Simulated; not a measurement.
# C₂H₂BrCl (SMILES ClC=CBr): energies and forces away from the minimum

How good are functionals off equilibrium? 4 randomly displaced structures are computed with CCSD(T) and cheaper methods.

Computed with an electronic-structure code, Gaussian basis. Level: single points with forces in def2-TZVPP.

Levels: PBE-D4, r2SCAN-D4, PBE0-D4, wB97M-V, Hartree-Fock, MP2, CCSD, CCSD(T). Each coordinate is moved by a Gaussian draw of the width named (0.7 of it for atoms other than hydrogen): 0.06, 0.12, 0.09, 0.02 Å.

Cores are frozen in the correlated methods. Filled d shells of the heavier atoms are correlated.

2 further runs of the same task are left out: 2 set aside as unsound or not needed.

## 1. The starting structure

6 atoms, charge 0, spin multiplicity 1.

Atoms are counted from 1 here; the program's logs count them from 0.

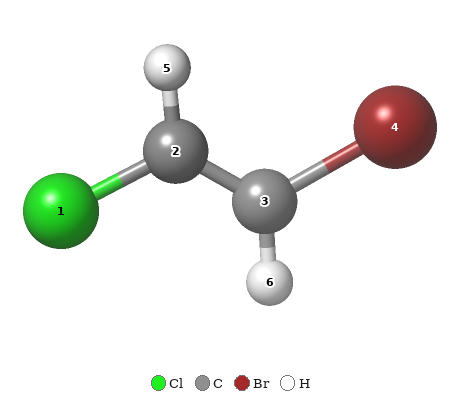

As it starts; chlorine green, carbon grey, bromine red, hydrogen white; atoms are numbered from 1 in the order of the file.

Coordinates:

```csv
atom,x (Å),y (Å),z (Å)
Cl1,-0.7339,1.3808,-1.4176
C2,0.2232,0.4279,-0.4682
C3,-0.2882,-0.4182,0.4234
Br4,0.8777,-1.5015,1.4929
H5,1.2804,0.5676,-0.6976
H6,-1.3171,-0.5205,0.6209
```

## 2. A first relaxation in a small basis

pre/in.yaml reads:

```yaml
crystal:
  periodic: [false, false, false]
  atoms:
    - {symbol: Cl, position_ang: [-0.733900, 1.380800, -1.417600]}
    - {symbol: C, position_ang: [0.223200, 0.427900, -0.468200]}
    - {symbol: C, position_ang: [-0.288200, -0.418200, 0.423400]}
    - {symbol: Br, position_ang: [0.877700, -1.501500, 1.492900]}
    - {symbol: H, position_ang: [1.280400, 0.567600, -0.697600]}
    - {symbol: H, position_ang: [-1.317100, -0.520500, 0.620900]}
basis:
  gaussian: {orbitals: def2-SVP}
hamiltonian: {xc: pbe, dispersion: d4}
relax: {f_tol: 0.03, max_steps: 250}
```

The command line of these runs was not kept.

The log in pre was not kept; the run's report gives a total energy of -84642.563882 eV.

Wall time 3.8 s (4 threads, shared host); peak memory 0.15 GiB.

Close pairs (by a distance rule), those that changed most:

```csv
bond,before (Å),after (Å),change (Å)
Cl1–C2,1.651,1.733,+0.082
C3–H6,1.053,1.099,+0.047
C3–Br4,1.917,1.887,-0.031
C2–C3,1.331,1.344,+0.012
C2–H5,1.091,1.100,+0.009
```

## 3. Relaxation at PBE0-D4

relax/in.yaml reads:

```yaml
crystal:
  periodic: [false, false, false]
  atoms:
    - {symbol: Cl, position_ang: [-0.791626, 1.423058, -1.454534]}
    - {symbol: C, position_ang: [0.240453, 0.427619, -0.480866]}
    - {symbol: C, position_ang: [-0.255924, -0.418805, 0.436971]}
    - {symbol: Br, position_ang: [0.864071, -1.506462, 1.496584]}
    - {symbol: H, position_ang: [1.316083, 0.547952, -0.677600]}
    - {symbol: H, position_ang: [-1.330958, -0.537261, 0.633245]}
basis:
  gaussian: {orbitals: def2-TZVP}
hamiltonian: {xc: pbe0, dispersion: d4}
relax: {f_tol: 0.005, max_steps: 200}
```

Log, shortened:

```text
Functional definition: PBE0
  name "PBE0"
  cite "Adamo & Barone, J. Chem. Phys. 110, 6158 (1999) doi:10.1063/1.478522"
  cite "Perdew, Burke & Ernzerhof, Phys. Rev. Lett. 77, 3865 (1996) doi:10.1103/PhysRevLett.77.3865"
  parent pbe
[...]
1129 factors; their error is unknown
[...]
mean field -84661.15590839 eV, -3111.2400942407 hartree, gradient 1.7e-5 eV, S^2 0.000000; 0 other end points of the search recorded, 0 dependent functions left out
[...]
reference -84661.15593394 eV, -3111.2400951796 hartree; 33, 33 occupied and 126, 126 virtual orbitals, 1129 factors
relax step   1: F+E_penalty+E_count = -84661.27494683 eV  Δ(F+E_penalty+E_count) = +0.000e0 eV  max|allowed force component| = 6.524e-1 eV/Å  Δτ_max = 0.0000 Å  (29 SCF iters, accepted)
[...]
relax step   4: F+E_penalty+E_count = -84661.31063713 eV  Δ(F+E_penalty+E_count) = -6.333e-5 eV  max|allowed force component| = 1.798e-2 eV/Å  Δτ_max = 0.0033 Å  (34 SCF iters, accepted)
[...]
relax step   5: F+E_penalty+E_count = -84661.31066970 eV  Δ(F+E_penalty+E_count) = -3.257e-5 eV  max|allowed force component| = 2.734e-3 eV/Å  Δτ_max = 0.0019 Å  (34 SCF iters, accepted)
1129 factors; their error is unknown
[...]
mean field -84661.19062693 eV, -3111.2413701236 hartree, gradient 8.9e-6 eV, S^2 0.000000; 1 other end points of the search recorded, 0 dependent functions left out
[...]
reference -84661.19065236 eV, -3111.2413710581 hartree; 33, 33 occupied and 126, 126 virtual orbitals, 1129 factors
Total energy: -84661.31069513 eV, -3111.2457825484 hartree
Atom 0 at    -0.780458     1.408157    -1.437789 Å, force    -0.000587    -0.001054     0.001012 eV/Å
Atom 1 at     0.236887     0.419524    -0.472625 Å, force     0.000605     0.002546    -0.002734 eV/Å
Atom 2 at    -0.255473    -0.411210     0.428440 Å, force    -0.000939    -0.000728     0.000737 eV/Å
Atom 3 at     0.858948    -1.488353     1.479774 Å, force     0.000072    -0.000046    -0.000068 eV/Å
Atom 4 at     1.294375     0.537661    -0.666775 Å, force     0.000235    -0.001153     0.001362 eV/Å
Atom 5 at    -1.312180    -0.529679     0.622775 Å, force     0.000614     0.000436    -0.000311 eV/Å
Dipole moment:     0.004031     0.003713    -0.004171 e Å
```

Wall time 9.5 s (4 threads, shared host); peak memory 0.42 GiB.

Step by step:

```csv
step,energy from step 1 (eV),largest force component (eV/Å)
1,0.0000,0.6524
2,-0.0333,0.1683
3,-0.0356,0.0471
4,-0.0357,0.0180
5,-0.0357,0.0027
```

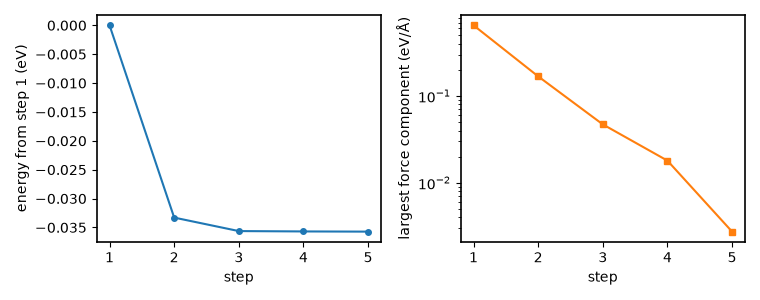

Energy and force, step by step.

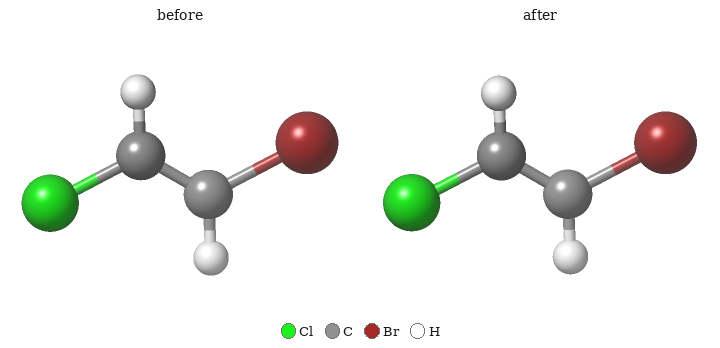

The geometry before (left) and after (right).

Close pairs (by a distance rule), those that changed most:

```csv
bond,before (Å),after (Å),change (Å)
C2–C3,1.344,1.321,-0.023
C2–H5,1.100,1.082,-0.018
C3–H6,1.099,1.081,-0.018
Cl1–C2,1.733,1.716,-0.017
C3–Br4,1.887,1.873,-0.014
```

## 4. Reference energies at the minimum

min-pbe-tzvpp/in.yaml reads:

```yaml
crystal:
  periodic: [false, false, false]
  atoms:
    - {symbol: Cl, position_ang: [-0.780458, 1.408157, -1.437789]}
    - {symbol: C, position_ang: [0.236887, 0.419524, -0.472625]}
    - {symbol: C, position_ang: [-0.255473, -0.411210, 0.428440]}
    - {symbol: Br, position_ang: [0.858948, -1.488353, 1.479774]}
    - {symbol: H, position_ang: [1.294375, 0.537661, -0.666775]}
    - {symbol: H, position_ang: [-1.312180, -0.529679, 0.622775]}
basis:
  gaussian: {orbitals: def2-TZVPP}
hamiltonian: {xc: pbe, dispersion: d4}
```

min-r2scan-tzvpp/in.yaml, as changes to min-pbe-tzvpp/in.yaml:

```diff
-hamiltonian: {xc: pbe, dispersion: d4}
+hamiltonian: {xc: r2scan, dispersion: d4}
```

min-pbe0-tzvpp/in.yaml:

```diff
-hamiltonian: {xc: pbe, dispersion: d4}
+hamiltonian: {xc: pbe0, dispersion: d4}
```

min-b3lyp-tzvpp/in.yaml:

```diff
-hamiltonian: {xc: pbe, dispersion: d4}
+hamiltonian: {xc: {name: B3LYP}, dispersion: d4}
```

min-wb97mv-tzvpp/in.yaml:

```diff
-hamiltonian: {xc: pbe, dispersion: d4}
+hamiltonian: {xc: {name: wB97M-V}}
```

min-ccsdt-tzvpp/in.yaml:

```diff
-hamiltonian: {xc: pbe, dispersion: d4}
+correlation: {method: ccsd_t}
```

min-pbe-tzvpp printed:

```text
Functional definition: PBE
  name "PBE"
[... 2 set-up lines as earlier in the session ...]
  parameter kappa = 0.804
  parameter beta = 0.06672455060314922
  exchange = pbe_x(kappa = kappa, mu = beta*pi^2/3)
  correlation = pbe_c(beta = beta)
1148 factors; their error is unknown
mean field evaluation 1: about -84646.1994 eV, gradient 7.1e1 eV
mean field evaluation 2: about -84612.9895 eV, gradient 1.3e2 eV
mean field evaluation 4: about -84657.6498 eV, gradient 5.8e0 eV
mean field evaluation 8: about -84657.7194 eV, gradient 3.2e-2 eV
mean field evaluation 16: about -84657.6829 eV, gradient 6.7e-5 eV
mean field -84657.68286634 eV, -3111.1124622994 hartree, gradient 6.7e-5 eV, S^2 0.000000; 0 other end points of the search recorded, 0 dependent functions left out
reference -84657.68290043 eV, -3111.1124635522 hartree; 33, 33 occupied and 147, 147 virtual orbitals, 1148 factors
Total energy: -84657.82522609 eV, -3111.1176939239 hartree
```

Output in min-r2scan-tzvpp:

```text
Functional definition: r2SCAN
  name "r2SCAN"
  cite "Furness, Kaplan, Ning, Perdew & Sun, J. Phys. Chem. Lett. 11, 8208 (2020) doi:10.1021/acs.jpclett.0c02405"
  cite "Furness, Kaplan, Ning, Perdew & Sun, J. Phys. Chem. Lett. 11, 9248 (2020) doi:10.1021/acs.jpclett.0c03077"
  parent r2scan
  parameter k0 = 0.174
  parameter k1 = 0.065
  parameter a1 = 4.9479
  exchange = r2scan_x(k0 = k0, k1 = k1, a1 = a1)
  correlation = r2scan_c
1148 factors; their error is unknown
mean field evaluation 1: about -84665.0899 eV, gradient 6.0e1 eV
mean field evaluation 2: about -84647.2704 eV, gradient 9.9e1 eV
mean field evaluation 4: about -84673.4740 eV, gradient 4.2e0 eV
mean field evaluation 8: about -84673.5172 eV, gradient 3.1e-1 eV
mean field evaluation 16: about -84673.4757 eV, gradient 8.0e-4 eV
mean field -84673.47567579 eV, -3111.6928373420 hartree, gradient 1.5e-5 eV, S^2 0.000000; 0 other end points of the search recorded, 0 dependent functions left out
reference -84673.47568483 eV, -3111.6928376742 hartree; 33, 33 occupied and 147, 147 virtual orbitals, 1148 factors
Total energy: -84673.50878382 eV, -3111.6940540396 hartree
```

Log of min-pbe0-tzvpp, shortened:

```text
[... 5 set-up lines as earlier in the session ...]
  parameter a = 0.25
[... 2 set-up lines as earlier in the session ...]
  exchange = (1 - a)*pbe_x(kappa = kappa, mu = beta*pi^2/3) + a*exact_x
[... 1 set-up line as earlier in the session ...]
1216 factors; their error is unknown
mean field evaluation 1: about -84655.8917 eV, gradient 4.6e1 eV
mean field evaluation 2: about -84650.5665 eV, gradient 6.3e1 eV
mean field evaluation 4: about -84660.7333 eV, gradient 2.1e0 eV
mean field evaluation 8: about -84660.7451 eV, gradient 3.9e-2 eV
mean field evaluation 16: about -84661.2150 eV, gradient 6.8e-5 eV
mean field -84661.21501292 eV, -3111.2422662921 hartree, gradient 6.8e-5 eV, S^2 0.000000; 0 other end points of the search recorded, 0 dependent functions left out
reference -84661.21503840 eV, -3111.2422672284 hartree; 33, 33 occupied and 147, 147 virtual orbitals, 1216 factors
Total energy: -84661.33508116 eV, -3111.2466787186 hartree
```

Log of min-b3lyp-tzvpp, shortened:

```text
Functional definition: B3LYP
  name "B3LYP"
  cite "Stephens, Devlin, Chabalowski & Frisch, J. Phys. Chem. 98, 11623 (1994) doi:10.1021/j100096a001"
  cite "Becke, Phys. Rev. A 38, 3098 (1988) doi:10.1103/PhysRevA.38.3098"
  cite "Lee, Yang & Parr, Phys. Rev. B 37, 785 (1988) doi:10.1103/PhysRevB.37.785"
  cite "Vosko, Wilk & Nusair, Can. J. Phys. 58, 1200 (1980) doi:10.1139/p80-159"
[...]
1204 factors; their error is unknown
[...]
mean field -84677.20411293 eV, -3111.8298548797 hartree, gradient 5.5e-5 eV, S^2 0.000000; 0 other end points of the search recorded, 0 dependent functions left out
reference -84677.20435217 eV, -3111.8298636717 hartree; 33, 33 occupied and 147, 147 virtual orbitals, 1204 factors
Total energy: -84677.43738032 eV, -3111.8384272984 hartree
```

Output in min-wb97mv-tzvpp, shortened:

```text
Functional definition: wB97M-V
  name "wB97M-V"
  cite "Mardirossian & Head-Gordon, J. Chem. Phys. 144, 214110 (2016) doi:10.1063/1.4952647"
  cite "Becke, J. Chem. Phys. 107, 8554 (1997) doi:10.1063/1.475007"
  cite "Vydrov & Van Voorhis, J. Chem. Phys. 133, 244103 (2010) doi:10.1063/1.3521275"
  # Of w^i u^j: cxij and so on, Table III.
[...]
  gx(w, u) = 1 - cx + cx01*u + cx10*w
  gss(w, u) = css00 + css04*u^4 + css10*w + css20*w^2 + css43*w^4*u^3
  gos(w, u) = cos00 + cos10*w + (cos20 + cos21*u)*w^2 + (cos60 + cos61*u)*w^6
[...]
      + integral(e_c_pw_mod_opposite_spin*gos(b97_w_opposite, b97_u_opposite)) + vv10(b, c)
1196 factors; their error is unknown
211 factors; integrals over basis functions are off by at most 3.0e-5 eV
[...]
mean field -84670.56037687 eV, -3111.5857020828 hartree, gradient 3.1e-5 eV, S^2 0.000000; 0 other end points of the search recorded, 0 dependent functions left out
reference -84670.56041497 eV, -3111.5857034830 hartree; 33, 33 occupied and 147, 147 virtual orbitals, 1196 factors
Total energy: -84670.56041497 eV, -3111.5857034830 hartree
```

min-ccsdt-tzvpp printed, shortened:

```text
Functional definition: HF
  name "HF"
  cite "Fock, Z. Phys. 61, 126 (1930) doi:10.1007/BF01340294"
[... 1 set-up line as earlier in the session ...]
[...]
1120 factors; integrals over basis functions are off by at most 8.4e-4 eV
[...]
mean field -84595.42956231 eV, -3108.8246955732 hartree, gradient 2.0e-6 eV, S^2 0.000000; 0 other end points of the search recorded, 0 dependent functions left out; unrestricted orbitals would lower it
16 core orbitals not correlated: weight in the atoms' cores, before any rotation towards them, 1.000 or more for the frozen orbitals, at most 0.000 for the correlated occupied ones
reference -84595.42956231 eV, -3108.8246955732 hartree; 17, 17 occupied and 147, 147 virtual orbitals, 1120 factors
second order -21.35418812 eV of doubles, -0.00000000 eV of singles
cycle   1  -21.54322832 eV  change   -1.9e-1 eV  update   9.6e-2
[...]
cycle   8  -22.16287107 eV  change    3.7e-6 eV  update   4.2e-5
perturbative correction -0.98321396 eV, -0.0361324465 hartree
Total energy: -84618.57564733 eV, -3109.6752985089 hartree
```

They took 0.85 s (min-pbe-tzvpp), 1.6 s (min-r2scan-tzvpp), 1.2 s (min-pbe0-tzvpp), 1.2 s (min-b3lyp-tzvpp), 3.4 s (min-wb97mv-tzvpp), 23 s (min-ccsdt-tzvpp) on 4 threads, shared host; peak memory 1.8 GiB.

## 5. Structure 1, width 0.06 Å

pbe-tzvpp/in.yaml reads:

```yaml
crystal:
  periodic: [false, false, false]
  atoms:
    - {symbol: Cl, position_ang: [-0.780893, 1.395692, -1.474420]}
    - {symbol: C, position_ang: [0.223452, 0.405851, -0.445326]}
    - {symbol: C, position_ang: [-0.205047, -0.462037, 0.432048]}
    - {symbol: Br, position_ang: [0.856361, -1.449891, 1.480938]}
    - {symbol: H, position_ang: [1.217386, 0.521938, -0.537079]}
    - {symbol: H, position_ang: [-1.187229, -0.560858, 0.556403]}
basis:
  gaussian: {orbitals: def2-TZVPP}
hamiltonian: {xc: pbe, dispersion: d4}
output: {forces: true}
```

r2scan-tzvpp/in.yaml differs from pbe-tzvpp/in.yaml so:

```diff
-hamiltonian: {xc: pbe, dispersion: d4}
+hamiltonian: {xc: r2scan, dispersion: d4}
```

pbe0-tzvpp/in.yaml:

```diff
-hamiltonian: {xc: pbe, dispersion: d4}
+hamiltonian: {xc: pbe0, dispersion: d4}
```

wb97mv-tzvpp/in.yaml:

```diff
-hamiltonian: {xc: pbe, dispersion: d4}
+hamiltonian: {xc: {name: wB97M-V}}
```

ccsdt-tzvpp/in.yaml:

```diff
-hamiltonian: {xc: pbe, dispersion: d4}
+correlation: {method: ccsd_t}
```

Output in pbe-tzvpp, shortened:

```text
[... 4 set-up lines as earlier in the session ...]
[...]
1148 factors; their error is unknown
[...]
mean field -84657.16805416 eV, -3111.0935433008 hartree, gradient 4.6e-5 eV, S^2 0.000000; 0 other end points of the search recorded, 0 dependent functions left out
[...]
reference -84657.16808810 eV, -3111.0935445481 hartree; 33, 33 occupied and 147, 147 virtual orbitals, 1148 factors
Total energy: -84657.31122667 eV, -3111.0988047937 hartree
Atom 0 at    -0.780893     1.395692    -1.474420 Å, force     0.240977    -0.376479     0.398813 eV/Å
Atom 1 at     0.223452     0.405851    -0.445326 Å, force    -2.169664     0.604989    -0.707893 eV/Å
Atom 2 at    -0.205047    -0.462037     0.432048 Å, force     1.132177     0.925505    -0.913310 eV/Å
Atom 3 at     0.856361    -1.449891     1.480938 Å, force     1.371062    -1.248511     1.298028 eV/Å
Atom 4 at     1.217386     0.521938    -0.537079 Å, force     3.581134     0.867752    -0.841760 eV/Å
Atom 5 at    -1.187229    -0.560858     0.556403 Å, force    -4.155687    -0.773257     0.766123 eV/Å
Dipole moment:     0.024533    -0.041180     0.050816 e Å
```

Log of r2scan-tzvpp, shortened:

```text
[... 5 set-up lines as earlier in the session ...]
[...]
1148 factors; their error is unknown
[...]
mean field -84673.00883479 eV, -3111.6756812517 hartree, gradient 4.4e-5 eV, S^2 0.000000; 0 other end points of the search recorded, 0 dependent functions left out
[...]
reference -84673.00884375 eV, -3111.6756815810 hartree; 33, 33 occupied and 147, 147 virtual orbitals, 1148 factors
Total energy: -84673.04199646 eV, -3111.6768999205 hartree
Atom 0 at    -0.780893     1.395692    -1.474420 Å, force     0.319896    -0.489112     0.515921 eV/Å
Atom 1 at     0.223452     0.405851    -0.445326 Å, force    -2.041787     0.381552    -0.474695 eV/Å
Atom 2 at    -0.205047    -0.462037     0.432048 Å, force     1.017576     1.151097    -1.125175 eV/Å
Atom 3 at     0.856361    -1.449891     1.480938 Å, force     1.284070    -1.140218     1.183445 eV/Å
Atom 4 at     1.217386     0.521938    -0.537079 Å, force     3.333356     0.865190    -0.849207 eV/Å
Atom 5 at    -1.187229    -0.560858     0.556403 Å, force    -3.913110    -0.768509     0.749712 eV/Å
Dipole moment:     0.025725    -0.042552     0.052322 e Å
```

Output in pbe0-tzvpp, shortened:

```text
[... 5 set-up lines as earlier in the session ...]
[...]
1216 factors; their error is unknown
[...]
mean field -84660.76419484 eV, -3111.2256990333 hartree, gradient 5.4e-5 eV, S^2 0.000000; 0 other end points of the search recorded, 0 dependent functions left out
[...]
reference -84660.76422019 eV, -3111.2256999650 hartree; 33, 33 occupied and 147, 147 virtual orbitals, 1216 factors
Total energy: -84660.88481576 eV, -3111.2301317705 hartree
Atom 0 at    -0.780893     1.395692    -1.474420 Å, force     0.437986    -0.598911     0.630456 eV/Å
Atom 1 at     0.223452     0.405851    -0.445326 Å, force    -2.318103     0.330449    -0.429706 eV/Å
Atom 2 at    -0.205047    -0.462037     0.432048 Å, force     1.260089     1.245366    -1.209768 eV/Å
Atom 3 at     0.856361    -1.449891     1.480938 Å, force     1.204668    -1.066791     1.103913 eV/Å
Atom 4 at     1.217386     0.521938    -0.537079 Å, force     3.352226     0.845637    -0.829086 eV/Å
Atom 5 at    -1.187229    -0.560858     0.556403 Å, force    -3.936866    -0.755749     0.734191 eV/Å
Dipole moment:     0.025081    -0.040174     0.049821 e Å
```

wb97mv-tzvpp printed, shortened:

```text
[... 5 set-up lines as earlier in the session ...]
  # Of w^i u^j: cxij and so on, Table III.
[...]
  gx(w, u) = 1 - cx + cx01*u + cx10*w
  gss(w, u) = css00 + css04*u^4 + css10*w + css20*w^2 + css43*w^4*u^3
  gos(w, u) = cos00 + cos10*w + (cos20 + cos21*u)*w^2 + (cos60 + cos61*u)*w^6
[...]
      + integral(e_c_pw_mod_opposite_spin*gos(b97_w_opposite, b97_u_opposite)) + vv10(b, c)
1196 factors; their error is unknown
211 factors; integrals over basis functions are off by at most 3.0e-5 eV
[...]
mean field -84670.12179213 eV, -3111.5695843908 hartree, gradient 3.9e-5 eV, S^2 0.000000; 0 other end points of the search recorded, 0 dependent functions left out
[...]
reference -84670.12182985 eV, -3111.5695857770 hartree; 33, 33 occupied and 147, 147 virtual orbitals, 1196 factors
Total energy: -84670.12182985 eV, -3111.5695857770 hartree
Atom 0 at    -0.780893     1.395692    -1.474420 Å, force     0.289529    -0.469113     0.495852 eV/Å
Atom 1 at     0.223452     0.405851    -0.445326 Å, force    -2.144437     0.122860    -0.215042 eV/Å
Atom 2 at    -0.205047    -0.462037     0.432048 Å, force     1.088593     1.438727    -1.405124 eV/Å
Atom 3 at     0.856361    -1.449891     1.480938 Å, force     1.346914    -1.183894     1.227952 eV/Å
Atom 4 at     1.217386     0.521938    -0.537079 Å, force     3.259598     0.813699    -0.799177 eV/Å
Atom 5 at    -1.187229    -0.560858     0.556403 Å, force    -3.840196    -0.722278     0.695539 eV/Å
Dipole moment:     0.023644    -0.037225     0.046599 e Å
```

Log of ccsdt-tzvpp, shortened:

```text
[... 4 set-up lines as earlier in the session ...]
[...]
1113 factors; integrals over basis functions are off by at most 1.1e-3 eV
[...]
mean field -84595.03841615 eV, -3108.8103212172 hartree, gradient 1.4e-6 eV, S^2 0.000000; 0 other end points of the search recorded, 0 dependent functions left out
16 core orbitals not correlated: weight in the atoms' cores, before any rotation towards them, 1.000 or more for the frozen orbitals, at most 0.000 for the correlated occupied ones
reference -84595.03841615 eV, -3108.8103212172 hartree; 17, 17 occupied and 147, 147 virtual orbitals, 1113 factors
second order -21.30977881 eV of doubles, -0.00000000 eV of singles
cycle   1  -21.51960628 eV  change   -2.1e-1 eV  update   9.4e-2
[...]
cycle  10  -22.11586751 eV  change    1.2e-5 eV  update   6.9e-6
perturbative correction -0.96202060 eV, -0.0353536050 hartree
[...]
working
working
Total energy: -84618.11630427 eV, -3109.6584179627 hartree
Atom 0 at    -0.780893     1.395692    -1.474420 Å, force     0.232753    -0.408107     0.431131 eV/Å
Atom 1 at     0.223452     0.405851    -0.445326 Å, force    -1.857707     0.638211    -0.730536 eV/Å
Atom 2 at    -0.205047    -0.462037     0.432048 Å, force     0.814965     0.902620    -0.871828 eV/Å
Atom 3 at     0.856361    -1.449891     1.480938 Å, force     1.383170    -1.219510     1.266544 eV/Å
Atom 4 at     1.217386     0.521938    -0.537079 Å, force     3.317920     0.820992    -0.806380 eV/Å
Atom 5 at    -1.187229    -0.560858     0.556403 Å, force    -3.891102    -0.734205     0.711069 eV/Å
Dipole moment:     0.022747    -0.035540     0.044595 e Å
```

They took 1.1 s (pbe-tzvpp), 1.9 s (r2scan-tzvpp), 2.1 s (pbe0-tzvpp), 4 s (wb97mv-tzvpp), 3.2 min (ccsdt-tzvpp) on 4 threads, shared host; peak memory 3.2 GiB.

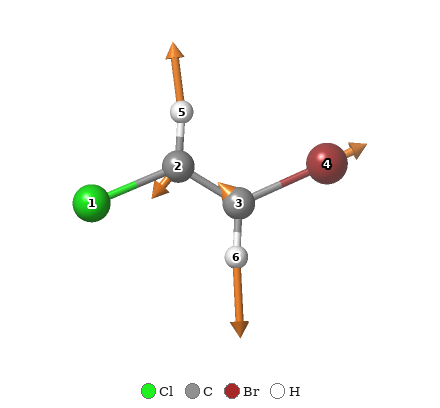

Forces at CCSD(T); the longest arrow is 4.02 eV/Å.

```csv
method,RMS force component (eV/Å),RMS error against CCSD(T) (eV/Å),angle to CCSD(T) forces (°),dipole (D)
PBE-D4,1.612,0.140,3.2,0.34
r2SCAN-D4,1.531,0.146,5.4,0.35
PBE0-D4,1.568,0.239,8.6,0.33
wB97M-V,1.543,0.267,9.9,0.31
CCSD(T),1.501,reference,reference,0.29
```

[end of part 1 of 2]
